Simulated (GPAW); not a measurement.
# LiBr (Fm-3m): dielectric function

Aim: the dielectric function of LiBr (Fm-3m), with and without local fields.

Calculated with GPAW 26.7.0; PBE and many-body steps on it, plane waves.

**1. The starting structure**

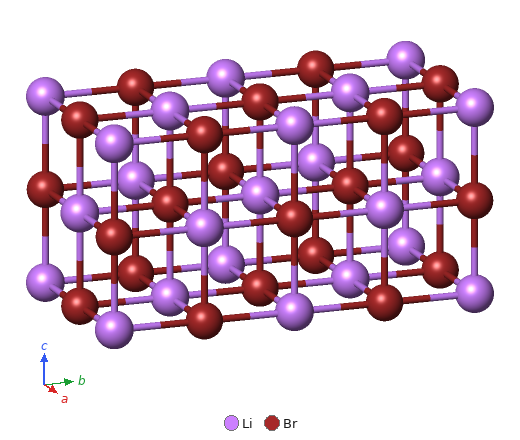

The starting structure, seen slightly off an axis (lithium purple, bromine red). 1×2×1 cells are drawn. This picture shows the conventional cell, with its axes. Some periodic images of atoms are drawn too.

Structure file:

```xyz
2
Lattice="0.0000 2.7507 2.7507 2.7506 0.0000 2.7506 2.7506 2.7507 0.0000" Properties=species:S:1:pos:R:3 pbc="T T T"
Li    0.0000    0.0000    0.0000
Br    2.7506    2.7507    2.7506
```

The cell and positions come from the Crystallography Open Database and are kept as given unless a step says otherwise.

**2. Empty states on the mesh, 10×10×10 mesh, 55 bands**

This step: GPAW 26.7.0; DFT, PBE, plane waves, PAW.

The sums over transitions need many empty states on a uniform mesh; this step solves for them.

The input, run.py:

```python
import json
import numpy as np
from gpaw.mpi import world
from gpaw import GPAW

calc = GPAW('gs.gpw').fixed_density(kpts={'size': (10, 10, 10), 'gamma': True},
    nbands=64,
    convergence={'bands': 55},
    txt='nscf.txt')
calc.write('full.gpw', mode='all')
res = {}
kpts = calc.get_ibz_k_points()
res['kpts'] = kpts
res['eigenvalues'] = [calc.get_eigenvalues(kpt=k) for k in range(len(kpts))]
res['n_electrons'] = calc.get_number_of_electrons()

if world.rank == 0:
    with open('result.json', 'w') as f:
        json.dump(res, f, default=lambda x: x.tolist())
```

On the command line:

```console
$ mpirun -n 4 gpaw python run.py
```

Numbers of over 12 decimals in the logs are rounded to 6 here.

The program printed:

```text
Diagonalizing LCAO Hamiltonian
Converting LCAO to pw mode
convergence criteria:
- Maximum integral of absolute [eigenst]ate change: 4e-08 eV^2 / valence electron
maximum number of iterations: 100

SCF iterations
|iter     |     time |      energy | eigst |  dens |
|iter:   1|  |             | +4.43 |       |
|iter:   2|  |             | +3.17 |       |
|iter:   3|  |             | +1.90 |       |
[...]
|iter:  11|  |             | -6.93 |       |
|iter:  12|  |             | -7.38 |       |
|iter:  13|  |             | -7.80c|       |
SCF steps: 13
  __  _  _
 | _ |_)|_||  |
 |__||  | ||/\| - 26.7.0

Input parameters:
  mode=PW(ecut=600.0),
  convergence={'bands': 55},
  gpts=array([24, 24, 24]),
  kpts=MonkhorstPack(size=(10, 10, 10), gamma=True),
  maxiter=100,
  nbands=64,
  occupations=Occupations(name='fermi-dirac', width=0.001, fixmagmom=False),
  parallel={},
  xc=XC(name='PBE')
# Writing to full.gpw (mode='all')
  [... matrices ...]

timing:  # [seconds]
  Total: 0.063  # ━━━━━━━━━━━━━━━━━━━━━━━━━━━━━━━━━━━━━━━━━━━━━━━━━━━━━━━━━━━
```

It took 15 s on 4 MPI ranks of Intel Xeon 6975P-C (Granite Rapids), shared host; peak memory 0.76 GiB; 59 s of CPU time.

Numbers from this step:

* gap: 4.931 eV
* k of the valence top: 0.2, 0.1, 0.1
* k of the conduction bottom: 0, 0, 0
* least direct gap: 4.936 eV
* k points computed: 47
* lowest point of the top converged band, above the valence top: 54.8693 eV

On this mesh the gap is 4.931 eV.

**3. RPA response**

The response function is computed on a frequency grid, with local fields up to the given cutoff.

This step: linear response, RPA, on PBE, plane waves, PAW.

The input, run.py:

```python
import json
import numpy as np
from gpaw.mpi import world
from gpaw.response.df import DielectricFunction

df = DielectricFunction('full.gpw',
    ecut=50,
    nbands=55,
    eta=0.2,
    frequencies={'type': 'nonlinear', 'domega0': 0.05, 'omega2': 10.0},
    intraband=False,
    txt='df.txt')
res = {'optical': {}, 'eels': []}
for d in 'x':
    y0, y = df.get_dielectric_function(direction=d, xc='RPA', filename=None)
    res['optical'][d] = [y0.real, y0.imag, y.real, y.imag]
res['w'] = df.get_frequencies()
for q_c in [[0.1, 0, 0], [0.2, 0, 0], [0.5, 0, 0], [0.8, 0, 0], [1.2, 0, 0]]:
    res['eels'].append(df.get_eels_spectrum(q_c=q_c, xc='RPA', filename=None))

if world.rank == 0:
    with open('result.json', 'w') as f:
        json.dump(res, f, default=lambda x: x.tolist())
```

On the command line:

```console
$ mpirun -n 4 gpaw python run.py
```

The program printed:

```text
Using integrator: PointIntegrator
NonLinearFrequencyDescriptor(from 0.000 to 79.160 eV, 371 points)
Nonperiodic BCs:  [False False False]
Using integrator: PointIntegrator
NonLinearFrequencyDescriptor(from 0.000 to 79.160 eV, 371 points)
Nonperiodic BCs:  [False False False]

Calculating chi0 body with:
    Ground state adapter containing:
    Number of spins: 1
    Number of kpoints: 1000
    Number of irreducible kpoints: 47
    Number of completely occupied states: 4
    Number of partially occupied states: 4
    Occupied states memory: 0.84375 M / cpu

    Linear response parametrization:
    q_c: [0.0, 0.0, 0.0]
    Number of frequency points: 371
    Planewave cutoff: 50.0
    Number of bands: 55
    Number of planewaves: 27
    Broadening (eta): 0.2
    comm.size: 4
    kncomm.size: 4
    blockcomm.size: 1

    Memory estimate of potentially large arrays:
        chi0_wGG: 4.126877 M / cpu
Integrating chi0 body.

Symmetries of q_c:
    Direct symmetries (Uq -> q): 48
    Indirect symmetries (TUq -> q): 0
In total 48 allowed symmetries.

  [... matrices ...]
47 groups of equivalent kpoints. 95.3% reduction.

Integral kind: spectral function

Calculating chi0 optical extensions with:
    Ground state adapter containing:
    Number of spins: 1
    Number of kpoints: 1000
    Number of irreducible kpoints: 47
    Number of completely occupied states: 4
    Number of partially occupied states: 4
    Occupied states memory: 0.84375 M / cpu

    Linear response parametrization:
    Number of frequency points: 371
    Planewave cutoff: 50.0
    Number of bands: 55
    Number of planewaves: 27
    Broadening (eta): 0.2
Integrating chi0 head and wings.

Symmetries of q_c:
    Direct symmetries (Uq -> q): 48
    Indirect symmetries (TUq -> q): 0
In total 48 allowed symmetries.

  [... matrices ...]
47 groups of equivalent kpoints. 95.3% reduction.

Integral kind: spectral function wings

Calculating chi0 body with:
    Ground state adapter containing:
    Number of spins: 1
    Number of kpoints: 1000
    Number of irreducible kpoints: 47
    Number of completely occupied states: 4
    Number of partially occupied states: 4
    Occupied states memory: 0.84375 M / cpu

    Linear response parametrization:
    q_c: [0.1, 0.0, 0.0]
    Number of frequency points: 371
    Planewave cutoff: 50.0
    Number of bands: 55
    Number of planewaves: 30
    Broadening (eta): 0.2
    comm.size: 4
    kncomm.size: 4
    blockcomm.size: 1

    Memory estimate of potentially large arrays:
        chi0_wGG: 5.094910 M / cpu
Integrating chi0 body.

Symmetries of q_c:
    Direct symmetries (Uq -> q): 6
    Indirect symmetries (TUq -> q): 0
In total 6 allowed symmetries.

  [... matrices ...]
220 groups of equivalent kpoints. 78.0% reduction.

Integral kind: spectral function

[... 4 further calls ...]
```

Elapsed: 14 s, on 4 MPI ranks; peak memory 0.91 GiB.

This step gave:

```
ε at zero frequency           : 3.139
the same without local fields : 3.712
```

The static value is 3.14.

The ε₂ has structure finer than the step of the table below, so its rows give means over 2.5 eV, whole bins alone (the curve runs from 0 to 39.8 eV). Peaks (eV: height): xx, no local fields 7.80: 7.28, 9.00: 7.29; xx, local fields 7.80: 5.06, 9.20: 3.86.

RPA, broadening 0.2 eV. ε₂ against photon energy; means over each step:

```
photon energy (eV)  xx, no local fields  xx, local fields
               2.5               0.0573            0.0440
               5.0                 1.01             0.857
               7.5                 5.57              3.87
              10.0                 4.89              3.41
              12.5                 1.42              1.81
              15.0                0.718             0.660
              17.5                0.650             0.520
              20.0                0.441             0.560
              22.5                0.224             0.296
              25.0                0.157             0.245
              27.5                0.115             0.247
              30.0               0.0606             0.202
              32.5               0.0494             0.156
              35.0               0.0329             0.111
              37.5               0.0229            0.0769
```

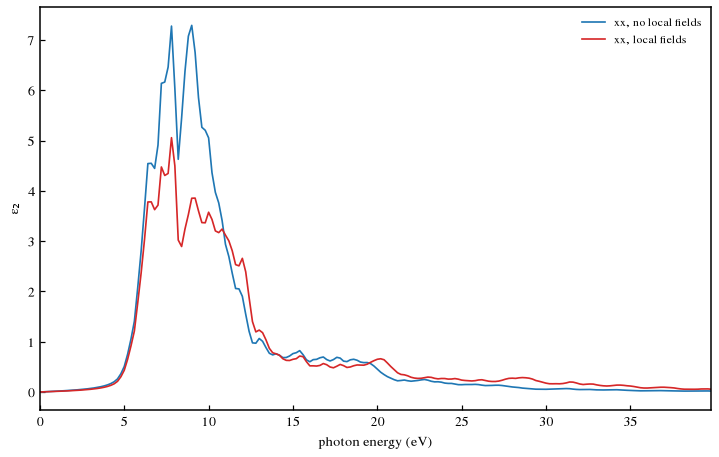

ε₂ against photon energy.

The loss function, xx has structure finer than the step of the table below, so its rows give means over 2 eV, whole bins alone (the curve runs from 0 to 39.8 eV). Peaks (eV: height): 14.6: 1.58, 16.0: 1.63, 21.0: 1.45.

Optical limit, local fields. The loss function, xx by energy loss; means over each step:

```
energy loss (eV)  loss function, xx
               2            0.00275
               4            0.00868
               6             0.0699
               8              0.195
              10              0.277
              12              0.420
              14               1.18
              16               1.37
              18               1.03
              20               1.04
              22               1.02
              24              0.640
              26              0.467
              28              0.465
              30              0.416
              32              0.331
              34              0.246
              36              0.169
              38              0.121
```

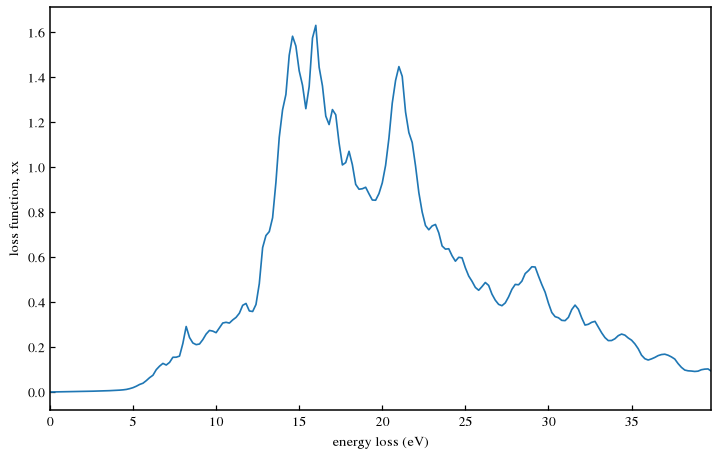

Loss function, xx against energy loss.

The -Im 1/eps(q) has structure finer than the step of the table below, so its rows give means over 2.5 eV, whole bins alone (the curve runs from 0 to 39.8 eV). Peaks (eV: height): q = 0.198 1/A 15.80: 1.55, 21.00: 1.43; q = 0.396 1/A 14.80: 1.31, 21.40: 1.29; q = 0.989 1/A 13.60: 0.731, 22.40: 1.01; q = 1.583 1/A 15.40: 0.313, 23.60: 0.619, 28.80: 0.707; q = 2.374 1/A 11.60: 0.116, 35.60: 0.335.

RPA, local fields; q along the first reciprocal vector. -Im 1/eps(q) against energy loss; means over each step:

```
energy loss (eV)  q = 0.198 1/A  q = 0.396 1/A  q = 0.989 1/A  q = 1.583 1/A  q = 2.374 1/A
             2.5        0.00350        0.00308        0.00180        0.00115         7.0e-4
             5.0         0.0228         0.0146        0.00505        0.00441        0.00304
             7.5          0.154          0.124         0.0353         0.0352         0.0410
            10.0          0.271          0.252          0.153          0.133         0.0972
            12.5          0.543          0.563          0.490          0.210         0.0836
            15.0           1.37           1.22          0.622          0.272         0.0870
            17.5           1.10          0.968          0.455          0.196         0.0913
            20.0           1.09           1.09          0.788          0.330          0.111
            22.5          0.931          0.985          0.958          0.504          0.162
            25.0          0.568          0.613          0.805          0.540          0.193
            27.5          0.460          0.505          0.690          0.607          0.209
            30.0          0.414          0.427          0.558          0.623          0.279
            32.5          0.280          0.260          0.316          0.511          0.277
            35.0          0.191          0.185          0.228          0.418          0.315
            37.5          0.122          0.121          0.152          0.269          0.294
```

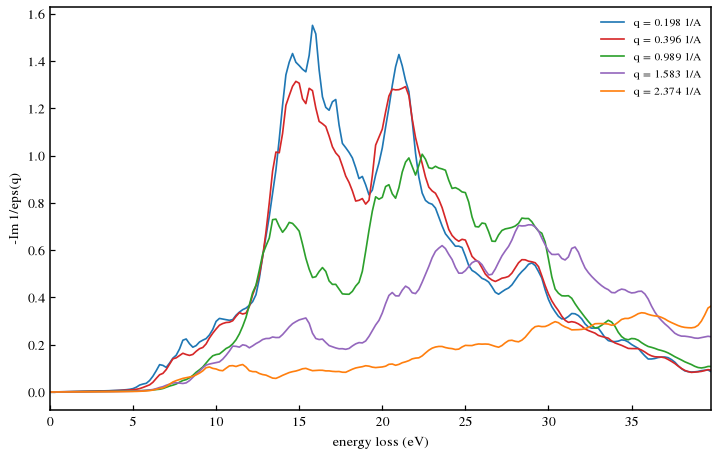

-Im 1/eps(q), plotted against energy loss.

**4. ALDA response**

This step: linear response, ALDA, on PBE, plane waves, PAW.

Edit run.py of step 3 so:

```diff
@@ -14,7 +14,7 @@
 for d in 'x':
-    y0, y = df.get_dielectric_function(direction=d, xc='RPA', filename=None)
+    y0, y = df.get_dielectric_function(direction=d, xc='ALDA', filename=None)
     res['optical'][d] = [y0.real, y0.imag, y.real, y.imag]
 res['w'] = df.get_frequencies()
-for q_c in [[0.1, 0, 0], [0.2, 0, 0], [0.5, 0, 0], [0.8, 0, 0], [1.2, 0, 0]]:
-    res['eels'].append(df.get_eels_spectrum(q_c=q_c, xc='RPA', filename=None))
+for q_c in [[0.5, 0, 0]]:
+    res['eels'].append(df.get_eels_spectrum(q_c=q_c, xc='ALDA', filename=None))
```

On the command line:

```console
$ mpirun -n 4 gpaw python run.py
```

The program printed:

```text
Using integrator: PointIntegrator
NonLinearFrequencyDescriptor(from 0.000 to 79.160 eV, 371 points)
Nonperiodic BCs:  [False False False]
Using integrator: PointIntegrator
NonLinearFrequencyDescriptor(from 0.000 to 79.160 eV, 371 points)
Nonperiodic BCs:  [False False False]

Calculating chi0 body with:
    Ground state adapter containing:
    Number of spins: 1
    Number of kpoints: 1000
    Number of irreducible kpoints: 47
    Number of completely occupied states: 4
    Number of partially occupied states: 4
    Occupied states memory: 0.84375 M / cpu

    Linear response parametrization:
    q_c: [0.0, 0.0, 0.0]
    Number of frequency points: 371
    Planewave cutoff: 50.0
    Number of bands: 55
    Number of planewaves: 27
    Broadening (eta): 0.2
    comm.size: 4
    kncomm.size: 4
    blockcomm.size: 1

    Memory estimate of potentially large arrays:
        chi0_wGG: 4.126877 M / cpu
Integrating chi0 body.

Symmetries of q_c:
    Direct symmetries (Uq -> q): 48
    Indirect symmetries (TUq -> q): 0
In total 48 allowed symmetries.

  [... matrices ...]
47 groups of equivalent kpoints. 95.3% reduction.

Integral kind: spectral function

Calculating chi0 optical extensions with:
    Ground state adapter containing:
    Number of spins: 1
    Number of kpoints: 1000
    Number of irreducible kpoints: 47
    Number of completely occupied states: 4
    Number of partially occupied states: 4
    Occupied states memory: 0.84375 M / cpu

    Linear response parametrization:
    Number of frequency points: 371
    Planewave cutoff: 50.0
    Number of bands: 55
    Number of planewaves: 27
    Broadening (eta): 0.2
Integrating chi0 head and wings.

Symmetries of q_c:
    Direct symmetries (Uq -> q): 48
    Indirect symmetries (TUq -> q): 0
[...]
(0,0)   1.00000000  1.00000000  yes
      (1,-1)  0.00000000  0.00000000  yes
      (1,0)   0.00000000  0.00000000  yes
[...]
In total: 1.000000 of the surface norm square is covered on average
      In total: 1.000000 of the surface norm square could be covered on average

    RSHE of atom 1
      (l,m)   max weight  avg weight  included
[...]
In total: 1.000000 of the surface norm square is covered on average
      In total: 1.000000 of the surface norm square could be covered on average

  [... matrices ...]

Calculating chi0 body with:
    Ground state adapter containing:
    Number of spins: 1
    Number of kpoints: 1000
    Number of irreducible kpoints: 47
    Number of completely occupied states: 4
    Number of partially occupied states: 4
    Occupied states memory: 0.84375 M / cpu

    Linear response parametrization:
    q_c: [0.5, 0.0, 0.0]
    Number of frequency points: 371
    Planewave cutoff: 50.0
    Number of bands: 55
    Number of planewaves: 34
    Broadening (eta): 0.2
    comm.size: 4
    kncomm.size: 4
    blockcomm.size: 1

    Memory estimate of potentially large arrays:
        chi0_wGG: 6.544128 M / cpu
Integrating chi0 body.

Symmetries of q_c:
    Direct symmetries (Uq -> q): 12
    Indirect symmetries (TUq -> q): 0
In total 12 allowed symmetries.

  [... matrices ...]
116 groups of equivalent kpoints. 88.4% reduction.

Integral kind: spectral function

Calculating ALDA kernel
Calculating f(G)
    Calculating PAW corrections

    RSHE of atom 0
      (l,m)   max weight  avg weight  included
[...]
In total: 1.000000 of the surface norm square is covered on average
      In total: 1.000000 of the surface norm square could be covered on average

    RSHE of atom 1
      (l,m)   max weight  avg weight  included
[...]
(4,1)   0.00000000  0.00000000  yes
      (4,2)   0.00000000  0.00000000  yes
[... further lines of this kind ...]
      In total: 1.000000 of the surface norm square is covered on average
      In total: 1.000000 of the surface norm square could be covered on average
```

It took 6.2 s on 4 MPI ranks; peak memory 1.1 GiB.

This step gave:

* ε at zero frequency: 3.319
* the same without local fields: 3.712

The static value is 3.32.

**5. RPA response, local-field cutoff (10×10×10 mesh, 55 bands, screening to 5 eV, broadening 0.2 eV)**

This step: linear response, RPA, on PBE, plane waves, PAW.

Edit run.py of step 4 so:

```diff
@@ -6,3 +6,3 @@
 df = DielectricFunction('full.gpw',
-    ecut=50,
+    ecut=5,
     nbands=55,
@@ -14,3 +14,3 @@
 for d in 'x':
-    y0, y = df.get_dielectric_function(direction=d, xc='ALDA', filename=None)
+    y0, y = df.get_dielectric_function(direction=d, xc='RPA', filename=None)
     res['optical'][d] = [y0.real, y0.imag, y.real, y.imag]
@@ -18,3 +18,3 @@
 for q_c in [[0.5, 0, 0]]:
-    res['eels'].append(df.get_eels_spectrum(q_c=q_c, xc='ALDA', filename=None))
+    res['eels'].append(df.get_eels_spectrum(q_c=q_c, xc='RPA', filename=None))
```

On the command line:

```console
$ mpirun -n 4 gpaw python run.py
```

The program printed:

```text
Using integrator: PointIntegrator
NonLinearFrequencyDescriptor(from 0.000 to 79.160 eV, 371 points)
Nonperiodic BCs:  [False False False]
Using integrator: PointIntegrator
NonLinearFrequencyDescriptor(from 0.000 to 79.160 eV, 371 points)
Nonperiodic BCs:  [False False False]

Calculating chi0 body with:
    Ground state adapter containing:
    Number of spins: 1
    Number of kpoints: 1000
    Number of irreducible kpoints: 47
    Number of completely occupied states: 4
    Number of partially occupied states: 4
    Occupied states memory: 0.84375 M / cpu

    Linear response parametrization:
    q_c: [0.0, 0.0, 0.0]
    Number of frequency points: 371
    Planewave cutoff: 5.0
    Number of bands: 55
    Number of planewaves: 1
    Broadening (eta): 0.2
    comm.size: 4
    kncomm.size: 4
    blockcomm.size: 1

    Memory estimate of potentially large arrays:
        chi0_wGG: 0.00566101 M / cpu
Integrating chi0 body.

Symmetries of q_c:
    Direct symmetries (Uq -> q): 48
    Indirect symmetries (TUq -> q): 0
In total 48 allowed symmetries.

  [... matrices ...]
47 groups of equivalent kpoints. 95.3% reduction.

Integral kind: spectral function

Calculating chi0 optical extensions with:
    Ground state adapter containing:
    Number of spins: 1
    Number of kpoints: 1000
    Number of irreducible kpoints: 47
    Number of completely occupied states: 4
    Number of partially occupied states: 4
    Occupied states memory: 0.84375 M / cpu

    Linear response parametrization:
    Number of frequency points: 371
    Planewave cutoff: 5.0
    Number of bands: 55
    Number of planewaves: 1
    Broadening (eta): 0.2
Integrating chi0 head and wings.

Symmetries of q_c:
    Direct symmetries (Uq -> q): 48
    Indirect symmetries (TUq -> q): 0
In total 48 allowed symmetries.

  [... matrices ...]
47 groups of equivalent kpoints. 95.3% reduction.

Integral kind: spectral function wings

Calculating chi0 body with:
    Ground state adapter containing:
    Number of spins: 1
    Number of kpoints: 1000
    Number of irreducible kpoints: 47
    Number of completely occupied states: 4
    Number of partially occupied states: 4
    Occupied states memory: 0.84375 M / cpu

    Linear response parametrization:
    q_c: [0.5, 0.0, 0.0]
    Number of frequency points: 371
    Planewave cutoff: 5.0
    Number of bands: 55
    Number of planewaves: 2
    Broadening (eta): 0.2
    comm.size: 4
    kncomm.size: 4
    blockcomm.size: 1

    Memory estimate of potentially large arrays:
        chi0_wGG: 0.022644 M / cpu
Integrating chi0 body.

Symmetries of q_c:
    Direct symmetries (Uq -> q): 12
    Indirect symmetries (TUq -> q): 0
In total 12 allowed symmetries.

  [... matrices ...]
116 groups of equivalent kpoints. 88.4% reduction.

Integral kind: spectral function
```

Wall time 5.3 s (4 MPI ranks); peak memory 0.85 GiB; 20 s of CPU time.

Numbers from this step:

* ε at zero frequency: 3.712
* the same without local fields: 3.712

The static value is 3.71.

(Continued in part 2 of 2.)

[Paths, hosts, dates, memory and timing lines, banners, echoed tables and standing remarks are left out of the program output.]

[Logs are printed without paths, hosts, clocks, repeated set-up lines and the standing remarks that a program may print on its own settings, such as how far it seeks lower states.]

[Runs of the session that timed out or met a known fault of the program may be left out.]

[Hosts, paths, dates, database ids (printed as entryN), source tags and the programs' standing remarks are cut or masked in the printed files.]
